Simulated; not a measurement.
# Molecular dynamics of C₂H₆NPS (part 1 of 3)

C₂H₆NPS, SMILES CN(P)C=S, computed with RKS PBE/def2-SVP.

The geometry comes from this level: PBE0-D4/def2-TZVP. Figures and captions count atoms from 1; the log counts them from 0 in places.

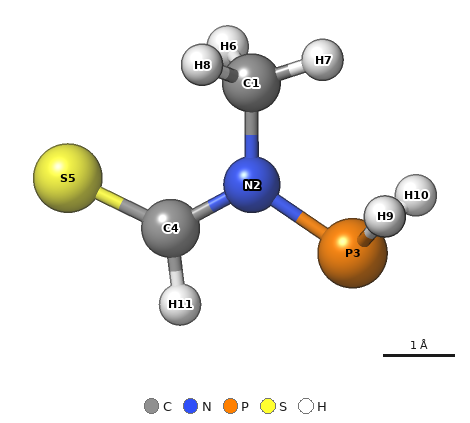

*The structure as given in the input (ball-and-stick view, seen at a tilt; atoms are numbered from 1 in the order of the input).*

Bond lengths as drawn: C–H 1.09 Å, C–N 1.35 to 1.45 Å, C–S 1.63 Å, H–P 1.42 Å and N–P 1.73 Å.

Input file
```yaml
crystal:
  periodic: [false, false, false]
  atoms:
    - {symbol: C, position_ang: [-0.335332, 0.900169, 0.664883]}
    - {symbol: N, position_ang: [0.014579, -0.202583, -0.212866]}
    - {symbol: P, position_ang: [1.378203, -1.230376, 0.065020]}
    - {symbol: C, position_ang: [-0.749177, -0.449588, -1.296815]}
    - {symbol: S, position_ang: [-2.074810, 0.382330, -1.752323]}
    - {symbol: H, position_ang: [-0.340489, 1.838355, 0.105263]}
    - {symbol: H, position_ang: [0.388025, 0.954076, 1.475725]}
    - {symbol: H, position_ang: [-1.339759, 0.753776, 1.069132]}
    - {symbol: H, position_ang: [1.164858, -1.482012, 1.448627]}
    - {symbol: H, position_ang: [2.344134, -0.220508, 0.329984]}
    - {symbol: H, position_ang: [-0.384930, -1.300841, -1.876029]}
basis:
  gaussian: {orbitals: def2-SVP}
hamiltonian: {xc: {name: PBE}}
md: {timestep: 1 fs, n_steps: 50, ensemble: nve, temperature: 1500, initial_velocities: maxwell_boltzmann, seed: 57}
```

Launch command:
```bash
dft run in.yaml --threads 4 --pin off --events-out ev --progress --plain --max-ram 10444MiB
```

Log
```
Functional definition: PBE
  name "PBE"
  cite "Perdew, Burke & Ernzerhof, Phys. Rev. Lett. 77, 3865 (1996) doi:10.1103/PhysRevLett.77.3865"
  parent pbe
  parameter kappa = 0.804
  parameter beta = 0.06672455060314922
  exchange = pbe_x(kappa = kappa, mu = beta*pi^2/3)
  correlation = pbe_c(beta = beta)
1248 factors; their error is unknown
mean field evaluation 1: about -23754.6069 eV, gradient 5.8e1 eV
mean field evaluation 2: about -23725.4530 eV, gradient 1.2e2 eV
mean field evaluation 4: about -23762.6536 eV, gradient 1.1e1 eV
mean field evaluation 8: about -23762.9496 eV, gradient 1.6e-1 eV
mean field evaluation 16: about -23762.8903 eV, gradient 6.1e-4 eV
mean field -23762.89025450 eV, -873.2701097874 hartree, gradient 3.6e-5 eV, S^2 0.000000; 0 other end points of the search recorded, 0 dependent functions left out
the calculation of the forces begins
reference -23762.89028505 eV, -873.2701109100 hartree; 28, 28 occupied and 80, 80 virtual orbitals, 1248 factors
md step     0: t =     0.00 fs  T =  1500.0 K  F+E_penalty+E_count = -23762.89025450 eV  E_kin = 1.745010 eV  conserved = -23761.14524451 eV  (29 SCF iters)
these checks for a lower state are left out or cut short: starts, cluster_reference, orbital_swaps, neighbouring_geometries, increment
1248 factors; their error is unknown
mean field -23762.73441949 eV, -873.2643829562 hartree, gradient 2.4e-5 eV, S^2 0.000000; 0 other end points of the search recorded, 0 dependent functions left out
the calculation of the forces begins
reference -23762.73444987 eV, -873.2643840728 hartree; 28, 28 occupied and 80, 80 virtual orbitals, 1248 factors
md step     1: t =     1.00 fs  T =  1373.1 K  F+E_penalty+E_count = -23762.73441949 eV  E_kin = 1.597367 eV  conserved = -23761.13705246 eV  (31 SCF iters)
[... from here on the SCF iterations and repeated set-up lines of each step are left out, up to the last step ...]
md step     2: t =     2.00 fs  T =  1108.7 K  F+E_penalty+E_count = -23762.41341924 eV  E_kin = 1.289831 eV  conserved = -23761.12358874 eV  (31 SCF iters)
md step     3: t =     3.00 fs  T =   865.5 K  F+E_penalty+E_count = -23762.12484721 eV  E_kin = 1.006870 eV  conserved = -23761.11797699 eV  (31 SCF iters)
md step     4: t =     4.00 fs  T =   715.4 K  F+E_penalty+E_count = -23761.95438470 eV  E_kin = 0.832217 eV  conserved = -23761.12216755 eV  (31 SCF iters)
md step     5: t =     5.00 fs  T =   622.0 K  F+E_penalty+E_count = -23761.84799435 eV  E_kin = 0.723627 eV  conserved = -23761.12436782 eV  (31 SCF iters)
md step     6: t =     6.00 fs  T =   553.4 K  F+E_penalty+E_count = -23761.76547655 eV  E_kin = 0.643802 eV  conserved = -23761.12167444 eV  (31 SCF iters)
md step     7: t =     7.00 fs  T =   527.5 K  F+E_penalty+E_count = -23761.73318419 eV  E_kin = 0.613639 eV  conserved = -23761.11954476 eV  (31 SCF iters)
md step     8: t =     8.00 fs  T =   562.3 K  F+E_penalty+E_count = -23761.77525657 eV  E_kin = 0.654192 eV  conserved = -23761.12106442 eV  (31 SCF iters)
md step     9: t =     9.00 fs  T =   637.7 K  F+E_penalty+E_count = -23761.86687387 eV  E_kin = 0.741819 eV  conserved = -23761.12505525 eV  (31 SCF iters)
md step    10: t =    10.00 fs  T =   708.5 K  F+E_penalty+E_count = -23761.95147632 eV  E_kin = 0.824230 eV  conserved = -23761.12724658 eV  (31 SCF iters)
md step    11: t =    11.00 fs  T =   756.7 K  F+E_penalty+E_count = -23762.00414590 eV  E_kin = 0.880357 eV  conserved = -23761.12378863 eV  (31 SCF iters)
md step    12: t =    12.00 fs  T =   825.3 K  F+E_penalty+E_count = -23762.07928523 eV  E_kin = 0.960073 eV  conserved = -23761.11921187 eV  (32 SCF iters)
md step    13: t =    13.00 fs  T =   958.1 K  F+E_penalty+E_count = -23762.23839405 eV  E_kin = 1.114589 eV  conserved = -23761.12380528 eV  (32 SCF iters)
md step    14: t =    14.00 fs  T =  1099.2 K  F+E_penalty+E_count = -23762.41397374 eV  E_kin = 1.278722 eV  conserved = -23761.13525152 eV  (31 SCF iters)
md step    15: t =    15.00 fs  T =  1120.8 K  F+E_penalty+E_count = -23762.44464300 eV  E_kin = 1.303880 eV  conserved = -23761.14076304 eV  (31 SCF iters)
md step    16: t =    16.00 fs  T =   964.6 K  F+E_penalty+E_count = -23762.25586905 eV  E_kin = 1.122107 eV  conserved = -23761.13376210 eV  (31 SCF iters)
md step    17: t =    17.00 fs  T =   721.1 K  F+E_penalty+E_count = -23761.95819536 eV  E_kin = 0.838857 eV  conserved = -23761.11933862 eV  (31 SCF iters)
md step    18: t =    18.00 fs  T =   559.4 K  F+E_penalty+E_count = -23761.76343272 eV  E_kin = 0.650725 eV  conserved = -23761.11270772 eV  (31 SCF iters)
md step    19: t =    19.00 fs  T =   560.0 K  F+E_penalty+E_count = -23761.77033879 eV  E_kin = 0.651483 eV  conserved = -23761.11885611 eV  (31 SCF iters)
md step    20: t =    20.00 fs  T =   659.5 K  F+E_penalty+E_count = -23761.89361925 eV  E_kin = 0.767180 eV  conserved = -23761.12643885 eV  (31 SCF iters)
md step    21: t =    21.00 fs  T =   761.0 K  F+E_penalty+E_count = -23762.01353292 eV  E_kin = 0.885339 eV  conserved = -23761.12819427 eV  (31 SCF iters)
md step    22: t =    22.00 fs  T =   830.3 K  F+E_penalty+E_count = -23762.09137213 eV  E_kin = 0.965945 eV  conserved = -23761.12542719 eV  (31 SCF iters)
md step    23: t =    23.00 fs  T =   885.9 K  F+E_penalty+E_count = -23762.15548197 eV  E_kin = 1.030626 eV  conserved = -23761.12485640 eV  (32 SCF iters)
md step    24: t =    24.00 fs  T =   928.1 K  F+E_penalty+E_count = -23762.20858140 eV  E_kin = 1.079649 eV  conserved = -23761.12893202 eV  (31 SCF iters)
md step    25: t =    25.00 fs  T =   914.2 K  F+E_penalty+E_count = -23762.19481366 eV  E_kin = 1.063510 eV  conserved = -23761.13130371 eV  (31 SCF iters)
md step    26: t =    26.00 fs  T =   821.1 K  F+E_penalty+E_count = -23762.08292287 eV  E_kin = 0.955229 eV  conserved = -23761.12769419 eV  (31 SCF iters)
md step    27: t =    27.00 fs  T =   693.7 K  F+E_penalty+E_count = -23761.92792014 eV  E_kin = 0.807054 eV  conserved = -23761.12086630 eV  (31 SCF iters)
md step    28: t =    28.00 fs  T =   612.0 K  F+E_penalty+E_count = -23761.83006499 eV  E_kin = 0.711939 eV  conserved = -23761.11812561 eV  (32 SCF iters)
md step    29: t =    29.00 fs  T =   608.0 K  F+E_penalty+E_count = -23761.83025592 eV  E_kin = 0.707272 eV  conserved = -23761.12298408 eV  (32 SCF iters)
md step    30: t =    30.00 fs  T =   630.1 K  F+E_penalty+E_count = -23761.86274491 eV  E_kin = 0.733029 eV  conserved = -23761.12971571 eV  (32 SCF iters)
md step    31: t =    31.00 fs  T =   607.9 K  F+E_penalty+E_count = -23761.83699672 eV  E_kin = 0.707158 eV  conserved = -23761.12983842 eV  (31 SCF iters)
md step    32: t =    32.00 fs  T =   548.8 K  F+E_penalty+E_count = -23761.76006282 eV  E_kin = 0.638484 eV  conserved = -23761.12157862 eV  (31 SCF iters)
md step    33: t =    33.00 fs  T =   548.9 K  F+E_penalty+E_count = -23761.75403679 eV  E_kin = 0.638585 eV  conserved = -23761.11545174 eV  (31 SCF iters)
md step    34: t =    34.00 fs  T =   673.4 K  F+E_penalty+E_count = -23761.90447418 eV  E_kin = 0.783431 eV  conserved = -23761.12104292 eV  (31 SCF iters)
md step    35: t =    35.00 fs  T =   857.7 K  F+E_penalty+E_count = -23762.12913107 eV  E_kin = 0.997765 eV  conserved = -23761.13136653 eV  (31 SCF iters)
md step    36: t =    36.00 fs  T =   978.4 K  F+E_penalty+E_count = -23762.27302517 eV  E_kin = 1.138189 eV  conserved = -23761.13483583 eV  (31 SCF iters)
md step    37: t =    37.00 fs  T =   981.6 K  F+E_penalty+E_count = -23762.27353399 eV  E_kin = 1.141947 eV  conserved = -23761.13158715 eV  (31 SCF iters)
md step    38: t =    38.00 fs  T =   898.7 K  F+E_penalty+E_count = -23762.17266379 eV  E_kin = 1.045528 eV  conserved = -23761.12713576 eV  (31 SCF iters)
md step    39: t =    39.00 fs  T =   788.2 K  F+E_penalty+E_count = -23762.04097400 eV  E_kin = 0.916901 eV  conserved = -23761.12407252 eV  (31 SCF iters)
md step    40: t =    40.00 fs  T =   697.5 K  F+E_penalty+E_count = -23761.93341793 eV  E_kin = 0.811442 eV  conserved = -23761.12197608 eV  (31 SCF iters)
md step    41: t =    41.00 fs  T =   660.4 K  F+E_penalty+E_count = -23761.88876821 eV  E_kin = 0.768306 eV  conserved = -23761.12046230 eV  (31 SCF iters)
md step    42: t =    42.00 fs  T =   695.3 K  F+E_penalty+E_count = -23761.93057922 eV  E_kin = 0.808924 eV  conserved = -23761.12165530 eV  (31 SCF iters)
md step    43: t =    43.00 fs  T =   785.6 K  F+E_penalty+E_count = -23762.04015159 eV  E_kin = 0.913896 eV  conserved = -23761.12625563 eV  (31 SCF iters)
md step    44: t =    44.00 fs  T =   883.7 K  F+E_penalty+E_count = -23762.15680773 eV  E_kin = 1.028069 eV  conserved = -23761.12873858 eV  (31 SCF iters)
md step    45: t =    45.00 fs  T =   958.6 K  F+E_penalty+E_count = -23762.24548421 eV  E_kin = 1.115202 eV  conserved = -23761.13028188 eV  (31 SCF iters)
md step    46: t =    46.00 fs  T =   988.9 K  F+E_penalty+E_count = -23762.28303799 eV  E_kin = 1.150388 eV  conserved = -23761.13264966 eV  (31 SCF iters)
md step    47: t =    47.00 fs  T =   960.0 K  F+E_penalty+E_count = -23762.24532002 eV  E_kin = 1.116806 eV  conserved = -23761.12851443 eV  (31 SCF iters)
md step    48: t =    48.00 fs  T =   905.3 K  F+E_penalty+E_count = -23762.17921421 eV  E_kin = 1.053144 eV  conserved = -23761.12607060 eV  (31 SCF iters)
md step    49: t =    49.00 fs  T =   847.2 K  F+E_penalty+E_count = -23762.11288805 eV  E_kin = 0.985559 eV  conserved = -23761.12732912 eV  (32 SCF iters)
these checks for a lower state are left out or cut short: starts, cluster_reference, orbital_swaps, neighbouring_geometries, increment
1248 factors; their error is unknown
mean field -23762.02753514 eV, -873.2384054355 hartree, gradient 8.7e-6 eV, S^2 0.000000; 0 other end points of the search recorded, 0 dependent functions left out
the calculation of the forces begins
reference -23762.02756620 eV, -873.2384065770 hartree; 28, 28 occupied and 80, 80 virtual orbitals, 1248 factors
1248 factors; their error is unknown
mean field evaluation 416: about -23754.4312 eV, gradient 5.5e1 eV
mean field -23762.02753514 eV, -873.2384054355 hartree, gradient 1.7e-5 eV, S^2 0.000000; 1 other end points of the search recorded, 0 dependent functions left out
the calculation of the forces begins
reference -23762.02756620 eV, -873.2384065770 hartree; 28, 28 occupied and 80, 80 virtual orbitals, 1248 factors
md step    50: t =    50.00 fs  T =   775.5 K  F+E_penalty+E_count = -23762.02753514 eV  E_kin = 0.902155 eV  conserved = -23761.12538058 eV  (31 SCF iters)
```

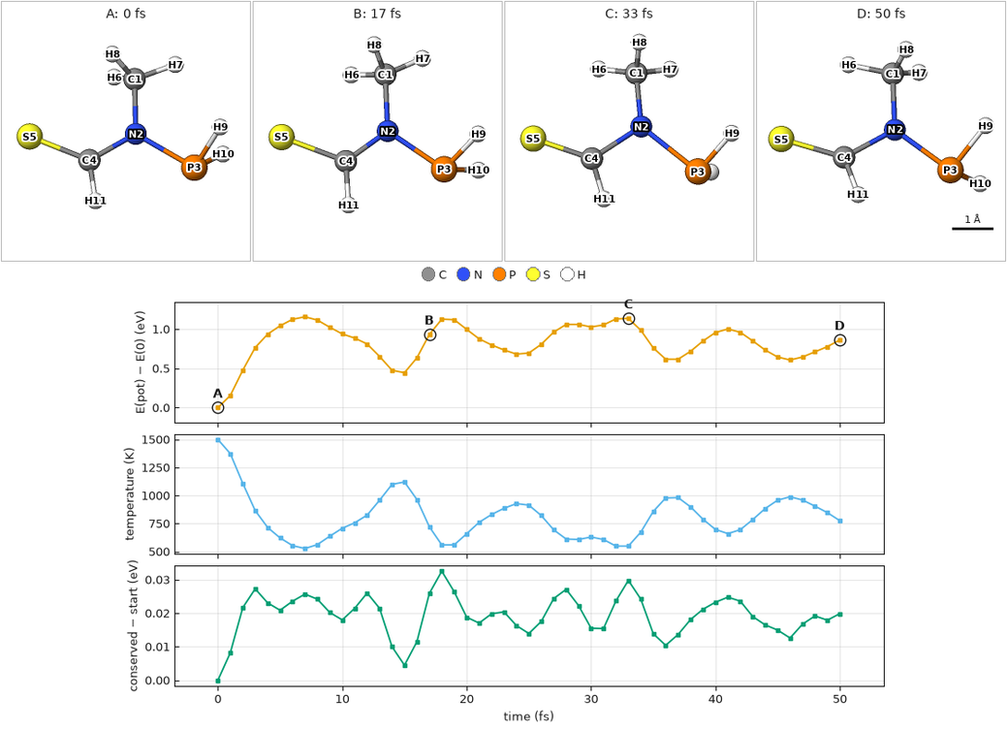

*Frames of the molecular dynamics (ball-and-stick, seen at a tilt) above the curves, on which the letters mark them.*

The trajectory kept here has 51 frames over 50 fs. The temperature starts at 1500 K, ranges from 527 to 1500 K and averages 782 K over the second half. The potential energy ends 0.863 eV above its first value. The conserved quantity stays within 0.033 eV. After an unweighted best fit of the last frame on the first, the root-mean-square displacement is 0.51 Å, and H6 has moved furthest (0.93 Å).

```
Total energy: -23762.02756620 eV, -873.2384065770 hartree
Atom 0 at    -0.346127     0.962156     0.816495 Å, force     0.364677    -1.069659    -0.507950 eV/Å
Atom 1 at     0.032257    -0.189300    -0.069688 Å, force    -1.897285     1.609217    -2.368544 eV/Å
Atom 2 at     1.389204    -1.300741     0.052431 Å, force     1.328093     0.729147    -0.016997 eV/Å
Atom 3 at    -0.749903    -0.340595    -1.280821 Å, force     1.358487    -3.481508     1.717050 eV/Å
Atom 4 at    -2.111182     0.380068    -1.867340 Å, force     0.816340     0.163519     0.362298 eV/Å
Atom 5 at    -1.254819     1.437732     0.321026 Å, force     0.949917     0.005981     0.311107 eV/Å
Atom 6 at     0.578848     1.613483     0.926031 Å, force    -1.068357    -0.198903     0.301519 eV/Å
Atom 7 at    -0.722658     0.450577     1.742404 Å, force     0.467714     0.742799     0.108193 eV/Å
Atom 8 at     1.614378    -0.988259     1.418972 Å, force    -0.055753    -0.228768     0.568297 eV/Å
Atom 9 at     2.727412    -0.492874    -0.211114 Å, force    -1.591222    -0.470285    -0.047158 eV/Å
Atom 10 at    -0.400877    -1.465591    -1.586309 Å, force    -0.672611     2.198461    -0.427813 eV/Å
Dipole moment:     0.436510     0.001995     0.511383 e Å
```

Trajectory as extended XYZ (Å, eV, eV/Å), 51 frames, from step=0 to step=50
```
11
Properties=species:S:1:pos:R:3:forces:R:3 step=0 time_fs=0.0 energy=-23762.89025 temperature=1500.0
C    -0.3353    0.9002    0.6649    0.1207  -0.1751  -0.0620
N     0.0146   -0.2026   -0.2129   -0.0544   0.3924   0.3781
P     1.3782   -1.2304    0.0650    0.5214  -0.8479  -0.4051
C    -0.7492   -0.4496   -1.2968   -0.2136  -0.0523  -0.2838
S    -2.0748    0.3823   -1.7523   -0.6730   0.4192  -0.2351
H    -0.3405    1.8384    0.1053   -0.0465   0.5161  -0.2804
H     0.3880    0.9541    1.4757    0.3655   0.0605   0.4480
H    -1.3398    0.7538    1.0691   -0.5479  -0.0280   0.2074
H     1.1649   -1.4820    1.4486   -0.0390  -0.0620   0.4535
H     2.3441   -0.2205    0.3300    0.3131   0.3158   0.1205
H    -0.3849   -1.3008   -1.8760    0.2537  -0.5387  -0.3410
11
Properties=species:S:1:pos:R:3:forces:R:3 step=1 time_fs=1.0 energy=-23762.73442 temperature=1373.1
C    -0.3375    0.8992    0.6637   -0.2207  -0.1577   0.3135
N     0.0182   -0.1976   -0.1872   -0.8817  -0.1841  -1.3897
P     1.3735   -1.2319    0.0627    1.3725   0.1354  -1.6938
C    -0.7545   -0.4410   -1.3171    0.8850   0.2219   1.6602
S    -2.0701    0.3783   -1.7507   -1.1533   0.7540  -0.4998
H    -0.3604    1.8187    0.0863   -0.0588   0.7758  -0.3558
H     0.4061    0.9658    1.4504    0.3471   0.1923   0.6387
H    -1.3492    0.7501    1.0795   -0.1885   0.0298   0.1622
H     1.1504   -1.4696    1.3819   -0.1157  -0.3076   1.9927
H     2.4073   -0.1986    0.2989   -0.4101  -0.4425   0.0318
H    -0.3871   -1.3111   -1.8276    0.4242  -1.0174  -0.8600
11
Properties=species:S:1:pos:R:3:forces:R:3 step=2 time_fs=2.0 energy=-23762.41342 temperature=1108.7
C    -0.3399    0.8981    0.6627   -0.4294   0.1792   0.7531
N     0.0213   -0.1927   -0.1624   -1.3920  -0.7151  -2.8001
P     1.3691   -1.2333    0.0599    2.0165   0.8403  -2.8956
C    -0.7591   -0.4322   -1.3360    1.9167  -0.0801   2.8804
S    -2.0658    0.3745   -1.7492   -1.6572   1.0981  -0.7536
H    -0.3809    1.8065    0.0640   -0.0671   0.7573  -0.2667
H     0.4274    0.9793    1.4311    0.1516   0.3024   0.6259
H    -1.3605    0.7467    1.0914    0.1947   0.0960   0.0901
H     1.1348   -1.4602    1.3343   -0.1924  -0.5250   3.3569
H     2.4665   -0.1810    0.2682   -0.9365  -0.9432   0.0296
H    -0.3852   -1.3311   -1.7874    0.3950  -1.0098  -1.0199
11
Properties=species:S:1:pos:R:3:forces:R:3 step=3 time_fs=3.0 energy=-23762.12485 temperature=865.5
C    -0.3426    0.8972    0.6624   -0.4544   0.7891   1.1342
N     0.0234   -0.1883   -0.1396   -1.6431  -1.1843  -3.8667
P     1.3654   -1.2345    0.0562    2.3090   1.1502  -3.1731
C    -0.7622   -0.4234   -1.3526    2.8982  -0.9400   3.5070
S    -2.0619    0.3711   -1.7480   -2.1366   1.4212  -0.9770
H    -0.4020    1.8015    0.0391   -0.0581   0.5006  -0.0237
H     0.4502    0.9957    1.4178   -0.1743   0.3704   0.4608
H    -1.3699    0.7442    1.1042    0.4918   0.1516   0.0295
H     1.1174   -1.4558    1.3188   -0.1258  -0.5753   3.7321
H     2.5167   -0.1723    0.2377   -1.2719  -1.2139   0.0756
H    -0.3795   -1.3608   -1.7569    0.1652  -0.4696  -0.8987
11
Properties=species:S:1:pos:R:3:forces:R:3 step=4 time_fs=4.0 energy=-23761.95439 temperature=715.4
C    -0.3457    0.8969    0.6630   -0.3381   1.4996   1.3798
N     0.0244   -0.1847   -0.1194   -1.7107  -1.5699  -4.6289
P     1.3624   -1.2353    0.0515    2.2209   1.0842  -2.2475
C    -0.7629   -0.4155   -1.3664    3.6948  -1.9737   3.8170
S    -2.0587    0.3681   -1.7470   -2.5249   1.6816  -1.1524
H    -0.4237    1.8014    0.0139   -0.0301   0.1442   0.2878
H     0.4714    1.0156    1.4090   -0.5271   0.3901   0.2419
H    -1.3747    0.7431    1.1173    0.6478   0.1851   0.0035
H     1.0988   -1.4569    1.3390    0.1505  -0.4208   2.8591
H     2.5548   -0.1753    0.2079   -1.4578  -1.3127   0.1392
H    -0.3723   -1.3949   -1.7351   -0.1252   0.2923  -0.6995
11
Properties=species:S:1:pos:R:3:forces:R:3 step=5 time_fs=5.0 energy=-23761.84799 temperature=622.0
C    -0.3490    0.8978    0.6647   -0.1451   2.1226   1.4602
N     0.0242   -0.1822   -0.1025   -1.6643  -1.8446  -5.1248
P     1.3602   -1.2358    0.0462    1.9072   0.8030  -0.7388
C    -0.7607   -0.4091   -1.3771    4.1572  -2.7910   3.9958
S    -2.0563    0.3655   -1.7464   -2.7507   1.8367  -1.2654
H    -0.4457    1.8026   -0.0084    0.0076  -0.1747   0.5693
H     0.4875    1.0393    1.4024   -0.8056   0.3684   0.0550
H    -1.3732    0.7439    1.1304    0.6492   0.1912   0.0226
H     1.0816   -1.4621    1.3866    0.5162  -0.1750   1.3699
H     2.5789   -0.1909    0.1795   -1.5279  -1.2853   0.2051
H    -0.3662   -1.4263   -1.7199   -0.3437   0.9487  -0.5489
11
Properties=species:S:1:pos:R:3:forces:R:3 step=6 time_fs=6.0 energy=-23761.76548 temperature=553.4
C    -0.3525    0.9004    0.6675    0.0744   2.5270   1.3726
N     0.0228   -0.1810   -0.0890   -1.5601  -1.9808  -5.3862
P     1.3585   -1.2361    0.0405    1.5423   0.4489   0.6322
C    -0.7551   -0.4049   -1.3847    4.2171  -3.2012   4.1086
S    -2.0546    0.3636   -1.7462   -2.7624   1.8588  -1.3088
H    -0.4676    1.8021   -0.0254    0.0417  -0.3754   0.7547
H     0.4959    1.0665    1.3964   -0.9442   0.3194  -0.0517
H    -1.3655    0.7464    1.1437    0.5080   0.1685   0.0886
H     1.0694   -1.4689    1.4473    0.8151   0.0410  -0.0054
H     2.5884   -0.2188    0.1530   -1.4926  -1.1535   0.2683
H    -0.3634   -1.4486   -1.7100   -0.4394   1.3474  -0.4728
```

Run time: the run behind this (11 atoms in its input) took 21 s of wall time on 4 threads of AMD EPYC 9R45. The host was shared, and the program was a development build.
